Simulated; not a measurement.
# Sc: a listed cell, distorted in several ways, part 2 of 2

How do energy, forces, pressure and gap of Sc change under random distortions, further strains and shifts, distortions that keep the symmetry, other functionals? Each case is one self-consistent run.

DFT PBEsol, scalar-relativistic, plane waves, PAW. The steps go on from the part before.

### 6 A random distortion, cell strained

Against the listed cell: strain xx, yy, zz, yz, xz, xy = -3.1, -0.9, +0.7, +0.2, +0.7, +0.5 %; atoms moved by 0.15 Å root mean square, at most 0.15 Å.

Input file input.yaml:

```yaml
crystal:
  lattice:
    - [3.2064236904, 0.0168417813, 0.0243196645]
    - [-1.5886264347, 2.8308627916, -0.0076896475]
    - [0.0387198, 0.00821808, 5.30629836]
  atoms:
    - { symbol: Sc, position: [0.3637196775, 0.6983713967, 0.2292634776] }
    - { symbol: Sc, position: [0.6362803225, 0.3016286033, 0.7707365224] }
basis:
  ecutwfc: 420
kpoints:
  mp_grid: { grid: [14, 14, 8] }
hamiltonian:
  xc: pbesol
scf:
  occupations: { method: gaussian, width: 0.1 }
output:
  forces: true
  stress: true
  eigenvalues: true
```

The run is started by

```console
> dft run input.yaml --threads 1 --pin off --max-ram 1331MiB --backend cpu --events-out ev --progress --plain --runs-dir out
```

Log, cut to the lines that bear on the results:

```text
Warning: RAYON_NUM_THREADS=1 ignored (pool sized by the plan → 1); use --threads N
[...]
Pseudopotentials: kind: paw
Pseudopotential: Sc, paw, valence charge 11, recommended cutoff 420 eV (normal), Sc.paw
Functional definition: PBEsol
[...]
Crystal: 2 atoms, lattice volume = 48.304 Å³
Basis set: ecut = 420 eV, 959 PW (Γ), exchange–correlation on 48×48×72 points (8 copies of the dense FFT grid, shifted against one another)
Bands: 15, of which v1, the nominal top of the filled ones, is band 11 counted from 1 (10 counted from 0)
Symmetry: 2 space group operations
Space group: P-1 (ITA 2), of the structure as read, at distance tolerance 3.6e-5 Å
k-points: 788 of 1568
[...]
SCF iter   1: F=—  HF=-4222.615759 eV  |F-HF|=—  |Δ(HF+E_count)|=         —  Δρ=4.47e-3  dr2=8.16e-3  ethr=1.77e-3  ⟨swp⟩=3.1  Hψ=48989  notcnv=0
[...]
SCF iter   6: F=-4222.612811 eV  HF=-4222.612811 eV  |F-HF|=1.06e-9  |Δ(HF+E_count)|=   1.04e-8  Δρ=3.22e-6  dr2=5.46e-9  ethr=4.55e-10  ⟨swp⟩=3.1  Hψ=33625  notcnv=0
[...]
SCF converged after 6 iterations
Free energy (F): -4222.612811 eV
[...]
E sigma→0 (E₀):  -4222.601188 eV
Entropy (-TS):   -0.023247 eV (-11.623 meV/atom)
Fermi energy:    9.367617 eV
[...]
--- Forces (eV/Å), atoms counted from 1 ---
  atom   1  Sc    -0.13906911    -0.21983829     0.77328016
  atom   2  Sc     0.13906911     0.21983829    -0.77328016
[...]
--- Stress (GPa, compression-positive) ---
        0.224457      -0.990548      -0.687691
       -0.990548       0.328780      -0.612250
       -0.687691      -0.612250      -1.510988
  P = ⅓ Tr σ = -0.3193 GPa (-3.193 kbar)
--- Band table (eV; the first three rows and the last of 788) ---
  k-point 0: bands = ["-39.7363", "-39.6536", "-18.6767", "-18.2983", "-18.2598", "-18.2273", "-18.1994", "-18.1956", "4.2338", "7.6105", "9.6516", "10.8621", "10.9793", "11.1988", "11.4236"]
[...]
```

It took 43 s on 1 thread of an x86-64 CPU, shared host; peak memory 0.73 GiB.

### 7 A random distortion, cell strained

Against the listed cell: strain xx, yy, zz, yz, xz, xy = -3.8, -5.0, -2.3, -1.9, +1.6, -3.0 %; atoms moved by 0.10 Å root mean square, at most 0.10 Å.

Input file input.yaml:

```yaml
crystal:
  lattice:
    - [3.1828650493, -0.0992639369, 0.0520143029]
    - [-1.6773976157, 2.7713727162, -0.0794487831]
    - [0.08281296, -0.0982482, 5.14457076]
  atoms:
    - { symbol: Sc, position: [0.3219085, 0.6351189772, 0.242357631] }
    - { symbol: Sc, position: [0.6780915, 0.3648810228, 0.757642369] }
basis:
  ecutwfc: 420
kpoints:
  mp_grid: { grid: [14, 14, 8] }
hamiltonian:
  xc: pbesol
scf:
  occupations: { method: gaussian, width: 0.1 }
output:
  forces: true
  stress: true
  eigenvalues: true
  populations: true
```

The run is started by

```console
> dft run input.yaml --threads 1 --pin off --max-ram 1331MiB --backend cpu --events-out ev --progress --plain --runs-dir out
```

Log, cut to the lines that bear on the results:

```text
Warning: RAYON_NUM_THREADS=1 ignored (pool sized by the plan → 1); use --threads N
[...]
[... 3 set-up lines as earlier in the session ...]
[...]
Crystal: 2 atoms, lattice volume = 44.496 Å³
Basis set: ecut = 420 eV, 869 PW (Γ), exchange–correlation on 48×48×72 points (8 copies of the dense FFT grid, shifted against one another)
Bands: 15, of which v1, the nominal top of the filled ones, is band 11 counted from 1 (10 counted from 0)
[... 1 set-up line as earlier in the session ...]
Space group: P-1 (ITA 2), of the structure as read, at distance tolerance 3.5e-5 Å
k-points: 788 of 1568
[...]
SCF iter   1: F=—  HF=-4222.637394 eV  |F-HF|=—  |Δ(HF+E_count)|=         —  Δρ=4.76e-3  dr2=8.90e-3  ethr=1.77e-3  ⟨swp⟩=3.2  Hψ=48838  notcnv=0
[...]
SCF iter   6: F=-4222.634058 eV  HF=-4222.634058 eV  |F-HF|=3.12e-9  |Δ(HF+E_count)|=   9.74e-7  Δρ=8.05e-6  dr2=3.54e-8  ethr=4.55e-10  ⟨swp⟩=2.3  Hψ=39052  notcnv=0
[...]
SCF converged after 6 iterations
Free energy (F): -4222.634058 eV
[...]
E sigma→0 (E₀):  -4222.623986 eV
Entropy (-TS):   -0.020144 eV (-10.072 meV/atom)
Fermi energy:    10.376857 eV
[...]
--- Forces (eV/Å), atoms counted from 1 ---
  atom   1  Sc     0.01349812     0.20978211     0.36192599
  atom   2  Sc    -0.01349812    -0.20978211    -0.36192599
[...]
--- Stress (GPa, compression-positive) ---
        5.670068       2.272926      -1.108029
        2.272926       4.687209       1.116982
       -1.108028       1.116983       1.873736
  P = ⅓ Tr σ = 4.0770 GPa (40.770 kbar)
--- Band table (eV; the first three rows and the last of 788) ---
  k-point 0: bands = ["-38.5800", "-38.4799", "-17.5867", "-17.1054", "-17.0487", "-17.0182", "-16.9966", "-16.9892", "5.0650", "8.5239", "10.8996", "11.7313", "11.9163", "12.4255", "12.5502"]
[...]
--- Löwdin populations: 2 sites ---
  site symbol       q [e]
     0     Sc     10.8898
     1     Sc     10.8898
  spilling = 0.010016 (of n_electrons = 22.000000)
```

Wall time 50 s (1 thread of an x86-64 CPU, shared host); peak memory 0.69 GiB.

Per atom:

| atom | Löwdin electrons |
| --- | --- |
| Sc1 | 10.89 |
| Sc2 | 10.89 |

The Löwdin counts miss 0.22 of the 22 electrons, which the atomic orbitals do not span, so they are no charges.

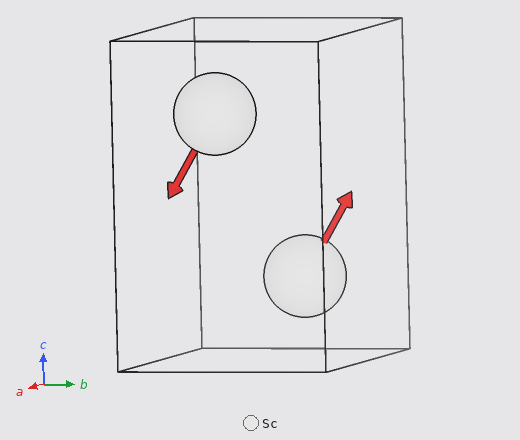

The distorted cell with the forces as red arrows; the longest stands for 0.42 eV/Å.

### 8 Functional and cell changed: r2SCAN

The change: strain xx, yy, zz, yz, xz, xy = +5.1, +5.1, -3.9, +0.0, +0.0, +0.0 %.

Input file input.yaml:

```yaml
crystal:
  lattice:
    - [3.4786054054, 0.0, 0.0]
    - [-1.7393027026, 3.0125606508, 0.0]
    - [0.0, 0.0, 5.06423376]
  atoms:
    - { symbol: Sc, position: [0.3333333333, 0.6666666667, 0.25] }
    - { symbol: Sc, position: [0.6666666667, 0.3333333333, 0.75] }
basis:
  ecutwfc: 500
kpoints:
  mp_grid: { grid: [15, 15, 8] }
hamiltonian:
  xc: r2scan
scf:
  occupations: { method: gaussian, width: 0.1 }
output:
  forces: true
  stress: true
  eigenvalues: true
```

The run is started by

```console
> dft run input.yaml --threads 1 --pin off --max-ram 1331MiB --backend cpu --events-out ev --progress --plain --runs-dir out
```

Log, cut to the lines that bear on the results:

```text
Warning: RAYON_NUM_THREADS=1 ignored (pool sized by the plan → 1); use --threads N
[...]
[... 1 set-up line as earlier in the session ...]
Pseudopotential: Sc, paw, valence charge 11, recommended cutoff 500 eV (meta_gga), Sc.paw
Functional definition: r2SCAN
[...]
Crystal: 2 atoms, lattice volume = 53.071 Å³
Basis set: ecut = 500 eV, 1351 PW (Γ), exchange–correlation on 108×108×160 points (64 copies of the dense FFT grid, shifted against one another)
Bands: 15, of which v1, the nominal top of the filled ones, is band 11 counted from 1 (10 counted from 0)
[... 2 set-up lines as earlier in the session ...]
k-points: 135 of 1800
[...]
SCF iter   1: F=—  HF=-4281.062006 eV  |F-HF|=—  |Δ(HF+E_count)|=         —  Δρ=1.12e-2  dr2=6.95e-2  dr2_τ=3.95e-3  ethr=1.77e-3  ⟨swp⟩=3.1  Hψ=8614  notcnv=0
[...]
SCF iter   6: F=-4281.079448 eV  HF=-4281.079448 eV  |F-HF|=5.31e-9  |Δ(HF+E_count)|=   5.47e-7  Δρ=3.86e-6  dr2=8.04e-9  dr2_τ=5.33e-10  ethr=4.55e-10  ⟨swp⟩=5.5  Hψ=8281  notcnv=0
[...]
SCF converged after 6 iterations
Free energy (F): -4281.079448 eV
[...]
E sigma→0 (E₀):  -4281.068582 eV
Entropy (-TS):   -0.021733 eV (-10.866 meV/atom)
Fermi energy:    8.440669 eV
[...]
--- Forces (eV/Å), atoms counted from 1 ---
  atom   1  Sc     0.00000000    -0.00000000     0.00000000
  atom   2  Sc    -0.00000000     0.00000000     0.00000000
[...]
--- Stress (GPa, compression-positive) ---
       -4.831996       0.000000       0.000000
        0.000000      -4.831996       0.000000
        0.000000       0.000000       0.008586
  P = ⅓ Tr σ = -3.2185 GPa (-32.185 kbar)
--- Band table (eV; the first three rows and the last of 135) ---
  k-point 0: bands = ["-43.3053", "-43.2373", "-21.1176", "-20.8340", "-20.8340", "-20.7595", "-20.7595", "-20.7214", "3.1312", "6.9749", "9.3098", "10.0799", "10.0799", "10.6122", "10.6122"]
[...]
```

It took 21 s on 1 thread of an x86-64 CPU, shared host; peak memory 0.55 GiB.

### 9 Variant: ecutwfc 250 eV, ecutrho_ratio 4, mp_grid.grid [8, 8, 4]

Edit input.yaml of step 8 so:

```diff
@@ -9,5 +9,6 @@
 basis:
-  ecutwfc: 500
+  ecutwfc: "250 eV"
+  ecutrho_ratio: 4
 kpoints:
-  mp_grid: { grid: [15, 15, 8] }
+  mp_grid: { grid: [8, 8, 4] }
 hamiltonian:
@@ -18,3 +19,3 @@
   forces: true
+  eigenvalues: true
   stress: true
-  eigenvalues: true
```

The run is started by

```console
> dft run input.yaml --threads 1 --pin off --max-ram 1331MiB --backend cpu --events-out ev --progress --plain --runs-dir out
```

Log, cut to the lines that bear on the results:

```text
Warning: basis.ecutwfc = 250 eV is below the records' recommended 500 eV, and the density's cutoff is lower with it unless basis.ecutrho_ratio is high enough to keep the records' density cutoff: compare with a run at a higher cutoff
Warning: basis.ecutrho_ratio = 4 (ecutrho = 1000 eV) is below the records' recommended 2000 eV
Warning: RAYON_NUM_THREADS=1 ignored (pool sized by the plan → 1); use --threads N
[...]
[... 3 set-up lines as earlier in the session ...]
[...]
Crystal: 2 atoms, lattice volume = 53.071 Å³
Basis set: ecut = 250 eV, 475 PW (Γ), exchange–correlation on 72×72×108 points (64 copies of the dense FFT grid, shifted against one another)
Bands: 15, of which v1, the nominal top of the filled ones, is band 11 counted from 1 (10 counted from 0)
[... 2 set-up lines as earlier in the session ...]
k-points: 30 of 256
[...]
SCF iter   1: F=—  HF=-4280.439540 eV  |F-HF|=—  |Δ(HF+E_count)|=         —  Δρ=1.82e-2  dr2=1.17e-1  dr2_τ=2.75e-2  ethr=1.77e-3  ⟨swp⟩=3.0  Hψ=1893  notcnv=0
[...]
SCF iter   6: F=-4280.443263 eV  HF=-4280.443263 eV  |F-HF|=1.32e-8  |Δ(HF+E_count)|=   8.87e-7  Δρ=6.11e-6  dr2=2.53e-8  dr2_τ=6.65e-10  ethr=4.55e-10  ⟨swp⟩=5.5  Hψ=1860  notcnv=0
[...]
SCF converged after 6 iterations
Free energy (F): -4280.443263 eV
[...]
E sigma→0 (E₀):  -4280.434692 eV
Entropy (-TS):   -0.017143 eV (-8.571 meV/atom)
Fermi energy:    8.458265 eV
[...]
--- Forces (eV/Å), atoms counted from 1 ---
  atom   1  Sc     0.00000000    -0.00000000     0.00000000
  atom   2  Sc    -0.00000000     0.00000000     0.00000000
[...]
--- Stress (GPa, compression-positive) ---
       -5.031009      -0.000000       0.000000
        0.000000      -5.031009       0.000000
        0.000000       0.000000      -0.908721
  P = ⅓ Tr σ = -3.6569 GPa (-36.569 kbar)
--- Band table (eV; the first three rows and the last of 30) ---
  k-point 0: bands = ["-43.4198", "-43.3523", "-21.1839", "-20.8995", "-20.8995", "-20.8267", "-20.8267", "-20.7640", "3.1150", "6.9543", "9.3102", "10.0710", "10.0710", "10.6004", "10.6004"]
[...]
```

It took 2.5 s on 1 thread of an x86-64 CPU, shared host; peak memory 0.33 GiB.

| run | ending | energy change | pressure (GPa) | gap (eV) | force (eV/Å) | cycles | time |
| --- | --- | --- | --- | --- | --- | --- | --- |
| step 8 | converged | 0 | -3.2 | 0.00 | 0.00 | 6 | 21 s |
| variant | converged | +318.1 meV/atom | -3.7 | 0.00 | 0.00 | 6 | 2.5 s |

Changing the cutoff, numerical grids and k-point mesh moves the energy by +318.1 meV/atom, and the pressure goes from -3.2 to -3.7 GPa. More than one kind of setting changed, and this run alone doesn't tell their shares apart. The log warns that the cutoff is under what these potentials recommend, so the shift holds truncation error. Cost: 2.5 s against 21 s. These settings are too coarse to quote as the system's properties.

### 10 Summary of results

What follows sums up all 2 parts.

```
step                                 case  energy (meV/atom)  pressure (GPa)  largest force (eV/Å)  gap on the mesh (eV)
   2           a change within a subgroup               +0.0             3.8                  1.14                  0.00
   4      a change within the space group              +43.3            -7.1                  0.00                  0.00
   6   a random distortion, cell strained              -0.2*            -0.3                  0.82                  0.00
   7   a random distortion, cell strained             -11.6*             4.1                  0.42                  0.00
   8  functional and cell changed: r2SCAN                n/a            -3.2                  0.00                  0.00
```

Energies are counted from step 2, with the smearing taken to zero; a star marks another k mesh, which can shift energies by itself, so starred rows don't rank against the others. Other atoms or functionals have another zero of energy (n/a). A gap of 0.00 means none on the mesh at this level.

In words: Among the distorted cells of the listed formula and level the largest force, 1.14 eV/Å, comes in step 2, shared by 2 atoms. The pressure is 4.1 GPa in the smallest cell and -7.1 GPa in the largest; between them shape and moved atoms count too. The distorted cells of the listed formula and level show no gap on the mesh.
